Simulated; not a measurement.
## Geometry relaxation of Nb2Ru (part 1 of 2)

The run: geometry relaxation of Nb2Ru (Pnnm, 6 atoms in the cell). Method and program: DFT PBEsol, scalar-relativistic, plane waves, PAW, no spin polarisation.

The structure was made by swapping elements on the sites of another compound; it need not be a known phase. It belongs to a series of runs on one base structure; here: Sb -> Nb on all its sites, cell and atoms relaxed. Figures and captions count atoms from 1; the log counts them from 0 in places.

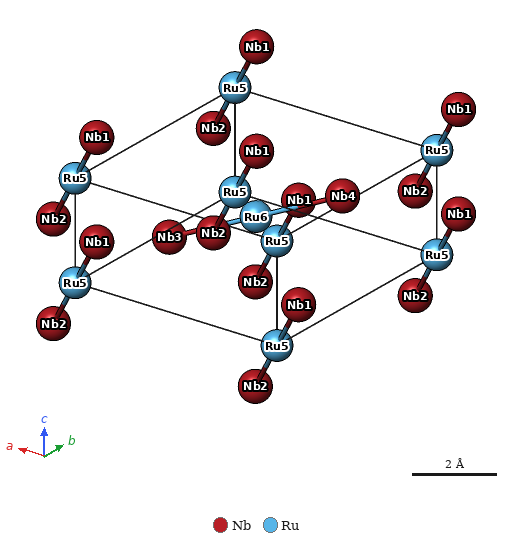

Fig. 1: The structure as given in the input (ball-and-stick view of the cell of the calculation, seen at an oblique angle; atoms are numbered from 1 in the order of the input). An atom can appear more than once, as a periodic image.

### Key numbers

```json
{"quantity": "outcome", "value": "converged"}
{"quantity": "space group (tolerance 0.01 Å)", "value": "Pnnm (58)"}
{"quantity": "electrons treated", "value": "84"}
{"quantity": "free energy", "value": "−29611.9754 eV"}
{"quantity": "Fermi energy", "value": "17.831 eV"}
{"quantity": "gap on the k-point mesh", "value": "none (metallic)"}
{"quantity": "pressure", "value": "0.01 GPa"}
{"quantity": "final volume", "value": "107.47 Å³"}
{"quantity": "largest force (length of the vector) at the end", "value": "0.001 eV/Å"}
{"quantity": "final cell", "value": "a = 6.098 Å, b = 6.378 Å, c = 2.763 Å, α = 90.00°, β = 90.00°, γ = 90.00°"}
{"quantity": "hardware", "value": "1 thread of Intel Xeon @ 2.50GHz (Skylake/Cascade Lake), 16 GiB of memory available, shared host"}
{"quantity": "wall time", "value": "3.5 min"}
{"quantity": "peak memory", "value": "0.77 GiB"}
```

### Input
```yaml
crystal:
  lattice:
    - [6.0304380847, 0.0, 0.0]
    - [0.0, 6.4542956569, 0.0]
    - [0.0, 0.0, 2.7642268262]
  atoms:
    - { symbol: Nb, position: [0.1608827847, 0.3386002031, 0.0] }
    - { symbol: Nb, position: [0.8391172153, 0.6613997969, 0.0] }
    - { symbol: Nb, position: [0.6608827847, 0.1613997969, 0.5] }
    - { symbol: Nb, position: [0.3391172153, 0.8386002031, 0.5] }
    - { symbol: Ru, position: [0.0, 0.0, 0.0] }
    - { symbol: Ru, position: [0.5, 0.5, 0.5] }
basis:
  ecutwfc: 420
kpoints:
  mp_grid: { grid: [6, 6, 12] }
hamiltonian:
  xc: pbesol
scf:
  occupations: { method: gaussian, width: 0.1 }
output:
  forces: true
  stress: true
  eigenvalues: true
  write_density: true
  write_potential: true
  elf: true
  volumetric_format: npy
relax:
  adjacent_minimum: "off"
  f_tol: 0.01
  max_steps: 60
  cell: { stress_tol: 0.1 }
```

Launched with:
```bash
dft run input.yaml --threads 1 --pin off --max-ram 2560MiB --backend cpu --events-out ev --progress --plain --runs-dir out
```

### What the program printed
```
Engine: dft, x86_64-unknown-linux-gnu
Pseudopotentials: kind: paw
Pseudopotential: Nb, paw, valence charge 13, recommended cutoff 420 eV (normal), Nb.paw
Pseudopotential: Ru, paw, valence charge 16, recommended cutoff 420 eV (normal), Ru.paw
Functional definition: PBEsol
  exchange = pbesol_x
  correlation = pbesol_c
Crystal: 6 atoms, lattice volume = 107.590 Å³
Basis set: ecut = 420 eV, 2129 PW (Γ), exchange–correlation on 90×90×40 points (8 copies of the dense FFT grid, shifted against one another)
Bands: 51, of which v1, the nominal top of the filled ones, is band 42 counted from 1 (41 counted from 0)
Symmetry: 8 space group operations
Space group: Pnnm (ITA 58), of the structure as read, at distance tolerance 4.8e-5 Å
k-points: 112 of 432
Non-local potential: Nb, projectors of the file, l = 0: 3, l = 1: 2, l = 2: 2, l = 3: 1
Non-local potential: Ru, projectors of the file, l = 0: 3, l = 1: 2, l = 2: 2, l = 3: 1
PAW form: soft (Blöchl's): semilocal exchange-correlation on the pseudo side does not see the compensation charge
PAW frozen core: Nb, regenerated for the run's functional, and the local potential with it (the file was generated under x = pbe(κ = 0.804, μ = 0.2195149727645171), c = pbe(β = 0.06672455060314922))
PAW frozen core: Ru, regenerated for the run's functional, and the local potential with it (the file was generated under x = pbe(κ = 0.804, μ = 0.2195149727645171), c = pbe(β = 0.06672455060314922))
PAW one-centre angular grid: Nb, 590 points (default); XC on 64 Gauss nodes
PAW one-centre angular grid: Ru, 590 points (default); XC on 64 Gauss nodes
Initial density: superposition of atomic densities (neutral atoms: chi_scale 0, normalization atom), corrected by the library's trained network
Initial wavefunctions: pseudopotential atomic-orbital guess
Functional: x = pbesol(κ = 0.804, μ = 0.12345679012345678), c = pbesol(β = 0.046)
SCF iter   1: F=—  HF=-29611.991897 eV  |F-HF|=—  |Δ(HF+E_count)|=         —  Δρ=1.03e-2  dr2=9.40e-2  ethr=1.77e-3  ⟨swp⟩=4.5  Hψ=18436  notcnv=0
preconditioner: auto → Kerker (q_TF=auto, 2.618 Å⁻¹)  [metal: Δε(μ)=0.007 eV  Ē_g=4.165 eV  σ=0.100 eV  W_gap=0.04  n_scr=30 (ndim 8)  ℏωp=21.5 eV  f_vac=0.000  D(μ)=5.98/eV (n_scr^D=66)]
SCF iter   2: F=—  HF=-29611.975825 eV  |F-HF|=—  |Δ(HF+E_count)|=   1.61e-2  Δρ=5.45e-3  dr2=2.94e-2  ethr=1.12e-4  ⟨swp⟩=1.0  Hψ=6608  notcnv=0  defer=1
SCF iter   3: F=—  HF=-29611.968994 eV  |F-HF|=—  |Δ(HF+E_count)|=   6.83e-3  Δρ=7.70e-4  dr2=4.64e-4  ethr=3.50e-5  ⟨swp⟩=2.7  Hψ=9062  notcnv=0  defer=1
SCF iter   4: F=—  HF=-29611.968945 eV  |F-HF|=—  |Δ(HF+E_count)|=   4.95e-5  Δρ=1.60e-4  dr2=3.07e-5  ethr=5.53e-7  ⟨swp⟩=2.5  Hψ=9419  notcnv=0  defer=1
SCF iter   5: F=—  HF=-29611.968946 eV  |F-HF|=—  |Δ(HF+E_count)|=   1.36e-6  Δρ=3.74e-5  dr2=1.50e-6  ethr=3.65e-8  ⟨swp⟩=2.3  Hψ=8845  notcnv=0  defer=1
SCF iter   6: F=-29611.968946 eV  HF=-29611.968946 eV  |F-HF|=3.21e-8  |Δ(HF+E_count)|=   1.15e-7  Δρ=9.87e-6  dr2=9.98e-8  ethr=1.19e-10  ⟨swp⟩=12.5  Hψ=38330  notcnv=0
SCF 1 converged in 6 iterations: F = -29611.968946 eV  dr2 = 9.98e-8
  greatest PAW one-centre occupation: 0.999 electrons in one spin orbital (limit 2), on the Ru atom at site 5 (counted from 0), in its partial waves of l = 0
relax step   1: F+E_penalty+E_count = -29611.96894612 eV  Δ(F+E_penalty+E_count) = +0.000e0 eV  max|allowed force component| = 1.124e-1 eV/Å  Δτ_max = 0.0000 Å  P = -0.060 GPa  Ω = 107.590 Å³  (6 SCF iters, dr2 threshold 1.00e-7 eV, accepted)
Crystal: 6 atoms, lattice volume = 107.222 Å³
Basis set: ecut = 420 eV, 2121 PW (Γ), exchange–correlation on 90×90×40 points (8 copies of the dense FFT grid, shifted against one another)
Initial density: handed on by an earlier stage of this run
Initial wavefunctions: those handed on with the density
iter 1 solved again at ethr=5.28e-5 eV; its pass at ethr=3.10e-3 eV (dr2=4.43e-2 eV) is discarded
SCF iter   1: F=—  HF=-29611.976808 eV  |F-HF|=—  |Δ(HF+E_count)|=         —  Δρ=4.80e-3  dr2=4.41e-2  ethr=5.28e-5  ⟨swp⟩=1.0  Hψ=23877  notcnv=0
preconditioner: auto → Kerker (q_TF=auto, 2.620 Å⁻¹)  [metal: Δε(μ)=0.010 eV  Ē_g=4.128 eV  σ=0.100 eV  W_gap=0.06  n_scr=30 (ndim 8)  ℏωp=21.5 eV  f_vac=0.000  D(μ)=6.23/eV (n_scr^D=74)]
SCF iter   2: F=—  HF=-29611.972708 eV  |F-HF|=—  |Δ(HF+E_count)|=   4.10e-3  Δρ=2.36e-3  dr2=1.03e-2  ethr=5.25e-5  ⟨swp⟩=1.0  Hψ=5712  notcnv=0
SCF iter   3: F=—  HF=-29611.971145 eV  |F-HF|=—  |Δ(HF+E_count)|=   1.56e-3  Δρ=4.42e-4  dr2=3.87e-4  ethr=1.23e-5  ⟨swp⟩=1.3  Hψ=5792  notcnv=0
SCF iter   4: F=—  HF=-29611.971055 eV  |F-HF|=—  |Δ(HF+E_count)|=   8.94e-5  Δρ=1.05e-4  dr2=1.56e-5  ethr=4.61e-7  ⟨swp⟩=2.0  Hψ=9883  notcnv=0
SCF iter   5: F=—  HF=-29611.971051 eV  |F-HF|=—  |Δ(HF+E_count)|=   3.88e-6  Δρ=2.61e-5  dr2=8.45e-7  ethr=1.85e-8  ⟨swp⟩=2.0  Hψ=7483  notcnv=0
SCF iter   6: F=-29611.971051 eV  HF=-29611.971051 eV  |F-HF|=5.75e-9  |Δ(HF+E_count)|=   1.10e-7  Δρ=4.47e-6  dr2=2.12e-8  ethr=7.14e-10  ⟨swp⟩=9.7  Hψ=35163  notcnv=0
SCF 2 converged in 6 iterations: F = -29611.971051 eV  dr2 = 2.12e-8
relax step   2: F+E_penalty+E_count = -29611.97105133 eV  Δ(F+E_penalty+E_count) = -2.105e-3 eV  max|allowed force component| = 9.426e-2 eV/Å  Δτ_max = 0.0268 Å  P = +0.170 GPa  Ω = 107.222 Å³  energy of the carried Pulay correction = +6.302e-5 eV  (6 SCF iters, dr2 threshold 6.00e-7 eV, accepted)
Crystal: 6 atoms, lattice volume = 107.547 Å³
iter 1 solved again at ethr=1.27e-5 eV; its pass at ethr=3.10e-3 eV (dr2=1.07e-2 eV) is discarded
SCF iter   1: F=—  HF=-29611.976180 eV  |F-HF|=—  |Δ(HF+E_count)|=         —  Δρ=2.35e-3  dr2=1.06e-2  ethr=1.27e-5  ⟨swp⟩=2.5  Hψ=23033  notcnv=0
preconditioner: auto → Kerker (q_TF=auto, 2.618 Å⁻¹)  [metal: Δε(μ)=0.010 eV  Ē_g=4.149 eV  σ=0.100 eV  W_gap=0.06  n_scr=30 (ndim 8)  ℏωp=21.5 eV  f_vac=0.000  D(μ)=6.33/eV (n_scr^D=78)]
SCF iter   2: F=—  HF=-29611.975272 eV  |F-HF|=—  |Δ(HF+E_count)|=   9.08e-4  Δρ=1.11e-3  dr2=2.18e-3  ethr=1.26e-5  ⟨swp⟩=1.0  Hψ=5712  notcnv=0
SCF iter   3: F=—  HF=-29611.974952 eV  |F-HF|=—  |Δ(HF+E_count)|=   3.20e-4  Δρ=2.42e-4  dr2=1.20e-4  ethr=2.60e-6  ⟨swp⟩=1.1  Hψ=5753  notcnv=0
SCF iter   4: F=—  HF=-29611.974931 eV  |F-HF|=—  |Δ(HF+E_count)|=   2.14e-5  Δρ=5.65e-5  dr2=3.74e-6  ethr=1.42e-7  ⟨swp⟩=1.7  Hψ=6440  notcnv=0
iter 5 did not close the SCF: its close was put off for the readings that it lacked (scf_convergence_deferred on its scf_iter line)
SCF iter   5: F=-29611.974930 eV  HF=-29611.974930 eV  |F-HF|=6.95e-8  |Δ(HF+E_count)|=   1.19e-6  Δρ=1.47e-5  dr2=1.94e-7  ethr=4.46e-9  ⟨swp⟩=2.0  Hψ=9479  notcnv=0
SCF iter   6: F=-29611.974930 eV  HF=-29611.974930 eV  |F-HF|=2.16e-9  |Δ(HF+E_count)|=   4.12e-8  Δρ=2.80e-6  dr2=6.88e-9  ethr=2.31e-10  ⟨swp⟩=6.3  Hψ=34838  notcnv=0
SCF 3 converged in 6 iterations: F = -29611.974930 eV  dr2 = 6.88e-9
relax step   3: F+E_penalty+E_count = -29611.97492959 eV  Δ(F+E_penalty+E_count) = -3.878e-3 eV  max|allowed force component| = 1.916e-2 eV/Å  Δτ_max = 0.0129 Å  P = -0.172 GPa  Ω = 107.547 Å³  energy of the carried Pulay correction = +7.353e-6 eV  (6 SCF iters, dr2 threshold 6.00e-7 eV, accepted)
Crystal: 6 atoms, lattice volume = 107.340 Å³
Basis set: ecut = 420 eV, 2113 PW (Γ), exchange–correlation on 90×90×40 points (8 copies of the dense FFT grid, shifted against one another)
iter 1 solved again at ethr=2.85e-7 eV; its pass at ethr=3.10e-3 eV (dr2=2.39e-4 eV) is discarded
SCF iter   1: F=—  HF=-29611.974973 eV  |F-HF|=—  |Δ(HF+E_count)|=         —  Δρ=4.76e-4  dr2=1.27e-4  ethr=2.85e-7  ⟨swp⟩=3.0  Hψ=25196  notcnv=0
preconditioner: auto → Kerker (q_TF=auto, 2.619 Å⁻¹)  [metal: Δε(μ)=0.008 eV  Ē_g=4.157 eV  σ=0.100 eV  W_gap=0.04  n_scr=30 (ndim 8)  ℏωp=21.5 eV  f_vac=0.000  D(μ)=6.38/eV (n_scr^D=78)]
SCF iter   2: F=—  HF=-29611.974962 eV  |F-HF|=—  |Δ(HF+E_count)|=   1.15e-5  Δρ=2.62e-4  dr2=4.01e-5  ethr=1.51e-7  ⟨swp⟩=1.0  Hψ=5718  notcnv=0
SCF iter   3: F=—  HF=-29611.974954 eV  |F-HF|=—  |Δ(HF+E_count)|=   7.95e-6  Δρ=3.28e-5  dr2=1.10e-6  ethr=4.78e-8  ⟨swp⟩=2.6  Hψ=9162  notcnv=0
iter 4 did not close the SCF: its close was put off for the readings that it lacked (scf_convergence_deferred on its scf_iter line)
SCF iter   4: F=-29611.974953 eV  HF=-29611.974953 eV  |F-HF|=3.08e-8  |Δ(HF+E_count)|=   2.10e-7  Δρ=8.77e-6  dr2=7.00e-8  ethr=1.31e-9  ⟨swp⟩=2.0  Hψ=7590  notcnv=0
iter 5 did not close the SCF: its close was put off for the readings that it lacked (scf_convergence_deferred on its scf_iter line)
SCF iter   5: F=-29611.974953 eV  HF=-29611.974953 eV  |F-HF|=7.49e-10  |Δ(HF+E_count)|=   9.51e-9  Δρ=1.90e-6  dr2=2.77e-9  ethr=8.33e-11  ⟨swp⟩=2.1  Hψ=9101  notcnv=0
SCF iter   6: F=-29611.974953 eV  HF=-29611.974953 eV  |F-HF|=5.46e-11  |Δ(HF+E_count)|=  4.58e-10  Δρ=4.11e-7  dr2=1.69e-10  ethr=3.30e-12  ⟨swp⟩=4.5  Hψ=30291  notcnv=0
SCF 4 converged in 6 iterations: F = -29611.974953 eV  dr2 = 1.69e-10
relax step   4: F+E_penalty+E_count = -29611.97495335 eV  Δ(F+E_penalty+E_count) = -2.376e-5 eV  max|allowed force component| = 4.043e-2 eV/Å  Δτ_max = 0.0025 Å  P = +0.266 GPa  Ω = 107.340 Å³  energy of the carried Pulay correction = +4.281e-5 eV  (6 SCF iters, dr2 threshold 5.00e-7 eV, rejected (line search))
Crystal: 6 atoms, lattice volume = 107.471 Å³
iter 1 solved again at ethr=9.24e-8 eV; its pass at ethr=3.10e-3 eV (dr2=7.76e-5 eV) is discarded
SCF iter   1: F=—  HF=-29611.975260 eV  |F-HF|=—  |Δ(HF+E_count)|=         —  Δρ=3.41e-4  dr2=5.27e-5  ethr=9.24e-8  ⟨swp⟩=3.0  Hψ=24606  notcnv=0
preconditioner: auto → Kerker (q_TF=auto, 2.619 Å⁻¹)  [metal: Δε(μ)=0.006 eV  Ē_g=4.147 eV  σ=0.100 eV  W_gap=0.03  n_scr=30 (ndim 8)  ℏωp=21.5 eV  f_vac=0.000  D(μ)=6.33/eV (n_scr^D=78)]
SCF iter   2: F=—  HF=-29611.975260 eV  |F-HF|=—  |Δ(HF+E_count)|=   6.61e-7  Δρ=1.87e-4  dr2=1.59e-5  ethr=6.28e-8  ⟨swp⟩=1.0  Hψ=5713  notcnv=0
SCF iter   3: F=—  HF=-29611.975257 eV  |F-HF|=—  |Δ(HF+E_count)|=   2.73e-6  Δρ=2.04e-5  dr2=3.67e-7  ethr=1.90e-8  ⟨swp⟩=2.0  Hψ=7859  notcnv=0
SCF iter   4: F=—  HF=-29611.975257 eV  |F-HF|=—  |Δ(HF+E_count)|=   9.52e-8  Δρ=4.98e-6  dr2=2.58e-8  ethr=4.37e-10  ⟨swp⟩=2.0  Hψ=7512  notcnv=0
SCF iter   5: F=—  HF=-29611.975257 eV  |F-HF|=—  |Δ(HF+E_count)|=   4.87e-9  Δρ=1.33e-6  dr2=1.45e-9  ethr=3.07e-11  ⟨swp⟩=2.0  Hψ=10025  notcnv=0
SCF iter   6: F=-29611.975257 eV  HF=-29611.975257 eV  |F-HF|=2.91e-11  |Δ(HF+E_count)|=  3.24e-10  Δρ=2.95e-7  dr2=9.31e-11  ethr=1.00e-12  ⟨swp⟩=6.3  Hψ=27257  notcnv=0
SCF 5 converged in 6 iterations: F = -29611.975257 eV  dr2 = 9.31e-11
relax step   5: F+E_penalty+E_count = -29611.97525719 eV  Δ(F+E_penalty+E_count) = -3.276e-4 eV  max|allowed force component| = 8.487e-4 eV/Å  Δτ_max = 0.0006 Å  P = -0.009 GPa  Ω = 107.471 Å³  energy of the carried Pulay correction = +2.039e-5 eV  (6 SCF iters, accepted)
Crystal: 6 atoms, lattice volume = 107.474 Å³
Basis set: ecut = 420 eV, 2117 PW (Γ), exchange–correlation on 90×90×40 points (8 copies of the dense FFT grid, shifted against one another)
iter 1 solved again at ethr=5.26e-7 eV; its pass at ethr=3.10e-3 eV (dr2=4.42e-4 eV) is discarded
SCF iter   1: F=—  HF=-29611.975520 eV  |F-HF|=—  |Δ(HF+E_count)|=         —  Δρ=5.99e-4  dr2=2.42e-4  ethr=5.26e-7  ⟨swp⟩=2.8  Hψ=24323  notcnv=0
preconditioner: auto → Kerker (q_TF=auto, 2.619 Å⁻¹)  [metal: Δε(μ)=0.007 eV  Ē_g=4.147 eV  σ=0.100 eV  W_gap=0.04  n_scr=30 (ndim 8)  ℏωp=21.5 eV  f_vac=0.000  D(μ)=6.36/eV (n_scr^D=78)]
SCF iter   2: F=—  HF=-29611.975482 eV  |F-HF|=—  |Δ(HF+E_count)|=   3.82e-5  Δρ=3.52e-4  dr2=8.89e-5  ethr=2.89e-7  ⟨swp⟩=1.0  Hψ=5713  notcnv=0
SCF iter   3: F=—  HF=-29611.975466 eV  |F-HF|=—  |Δ(HF+E_count)|=   1.59e-5  Δρ=3.85e-5  dr2=1.39e-6  ethr=1.06e-7  ⟨swp⟩=2.6  Hψ=8874  notcnv=0
SCF iter   4: F=—  HF=-29611.975466 eV  |F-HF|=—  |Δ(HF+E_count)|=   8.71e-8  Δρ=8.59e-6  dr2=3.87e-8  ethr=1.65e-9  ⟨swp⟩=2.0  Hψ=8899  notcnv=0
iter 5 did not close the SCF: its close was put off for the readings that it lacked (scf_convergence_deferred on its scf_iter line)
SCF iter   5: F=-29611.975466 eV  HF=-29611.975466 eV  |F-HF|=3.35e-10  |Δ(HF+E_count)|=  3.13e-10  Δρ=1.25e-6  dr2=1.46e-9  ethr=4.61e-11  ⟨swp⟩=2.3  Hψ=9922  notcnv=0
SCF iter   6: F=-29611.975466 eV  HF=-29611.975466 eV  |F-HF|=5.09e-11  |Δ(HF+E_count)|=  1.02e-10  Δρ=3.10e-7  dr2=1.30e-10  ethr=1.73e-12  ⟨swp⟩=4.7  Hψ=29229  notcnv=0
SCF 6 converged in 6 iterations: F = -29611.975466 eV  dr2 = 1.30e-10
relax step   6: F+E_penalty+E_count = -29611.97546571 eV  Δ(F+E_penalty+E_count) = -2.085e-4 eV  max|allowed force component| = 7.637e-4 eV/Å  Δτ_max = 0.0034 Å  P = +0.004 GPa  Ω = 107.474 Å³  energy of the carried Pulay correction = +1.980e-5 eV  (6 SCF iters, accepted)
Initial wavefunctions: pseudopotential atomic-orbital guess (no wavefunctions were taken with the density)
iter 1 solved again at ethr=1.87e-7 eV; its pass at ethr=3.10e-3 eV (dr2=1.57e-4 eV) is discarded
SCF iter   1: F=—  HF=-29611.975387 eV  |F-HF|=—  |Δ(HF+E_count)|=         —  Δρ=3.17e-5  dr2=1.08e-7  ethr=1.87e-7  ⟨swp⟩=3.0  Hψ=33931  notcnv=0
preconditioner: auto → Kerker (q_TF=auto, 2.619 Å⁻¹)  [metal: Δε(μ)=0.006 eV  Ē_g=4.148 eV  σ=0.100 eV  W_gap=0.03  n_scr=30 (ndim 8)  ℏωp=21.5 eV  f_vac=0.000  D(μ)=6.36/eV (n_scr^D=78)]
SCF iter   2: F=—  HF=-29611.975390 eV  |F-HF|=—  |Δ(HF+E_count)|=   3.60e-6  Δρ=1.58e-5  dr2=2.36e-8  ethr=1.28e-10  ⟨swp⟩=2.4  Hψ=9328  notcnv=0
SCF iter   3: F=—  HF=-29611.975390 eV  |F-HF|=—  |Δ(HF+E_count)|=   2.58e-8  Δρ=1.31e-6  dr2=3.96e-10  ethr=2.80e-11  ⟨swp⟩=2.1  Hψ=10077  notcnv=0
iter 4 did not close the SCF: its close was put off for the readings that it lacked (scf_convergence_deferred on its scf_iter line)
SCF iter   4: F=-29611.975390 eV  HF=-29611.975390 eV  |F-HF|=1.46e-11  |Δ(HF+E_count)|=  2.62e-10  Δρ=1.85e-7  dr2=2.47e-11  ethr=1.00e-12  ⟨swp⟩=2.1  Hψ=7666  notcnv=0
iter 5 did not close the SCF: its close was put off for the readings that it lacked (scf_convergence_deferred on its scf_iter line)
SCF iter   5: F=-29611.975390 eV  HF=-29611.975390 eV  |F-HF|=7.28e-12  |Δ(HF+E_count)|=    0.00e0  Δρ=4.18e-8  dr2=1.50e-12  ethr=1.00e-12  ⟨swp⟩=1.0  Hψ=5712  notcnv=0
iter 6 did not close the SCF: its close was put off for the readings that it lacked (scf_convergence_deferred on its scf_iter line)
SCF iter   6: F=-29611.975390 eV  HF=-29611.975390 eV  |F-HF|=3.64e-12  |Δ(HF+E_count)|=  3.64e-12  Δρ=1.30e-8  dr2=2.02e-13  ethr=1.00e-12  ⟨swp⟩=1.0  Hψ=5712  notcnv=0
iter 7 did not close the SCF: its close was put off for the readings that it lacked (scf_convergence_deferred on its scf_iter line)
SCF iter   7: F=-29611.975390 eV  HF=-29611.975390 eV  |F-HF|=1.09e-11  |Δ(HF+E_count)|=  1.46e-11  Δρ=4.44e-9  dr2=2.78e-14  ethr=1.00e-12  ⟨swp⟩=1.0  Hψ=5712  notcnv=0
SCF iter   8: F=-29611.975390 eV  HF=-29611.975390 eV  |F-HF|=3.64e-12  |Δ(HF+E_count)|=  7.28e-12  Δρ=7.29e-10  dr2=4.83e-16  ethr=1.00e-12  ⟨swp⟩=2.0  Hψ=16598  notcnv=0
SCF 7 converged in 8 iterations: F = -29611.975390 eV  dr2 = 4.83e-16
relax step   7: F+E_penalty+E_count = -29611.97539033 eV  Δ(F+E_penalty+E_count) = +7.538e-5 eV  max|allowed force component| = 8.104e-4 eV/Å  Δτ_max = 0.0000 Å  P = +0.005 GPa  Ω = 107.474 Å³  stress off target by 2.71e-2 GPa  SCF on the basis re-selected at this cell (its energy is not comparable with the rows above)  (8 SCF iters)
```

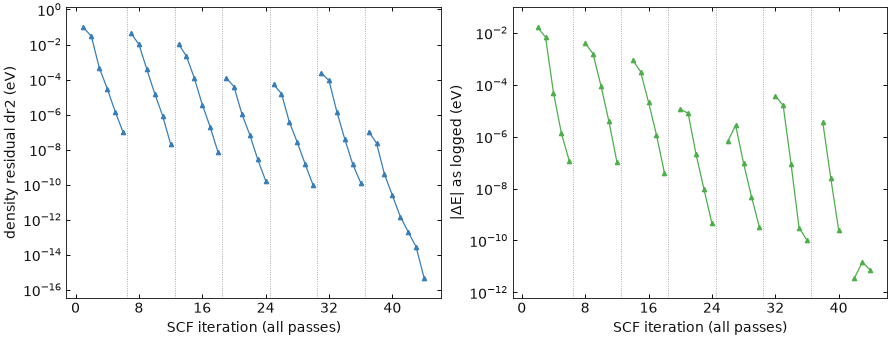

Fig. 2: Convergence of the self-consistent field: density residual dr2 and size of the energy change against the SCF iteration. The dotted lines part the SCF passes of the relaxation: geometry steps, rejected trials and re-solves on a re-selected basis. The 7 passes take 6 to 8 iterations each, 44 in all.
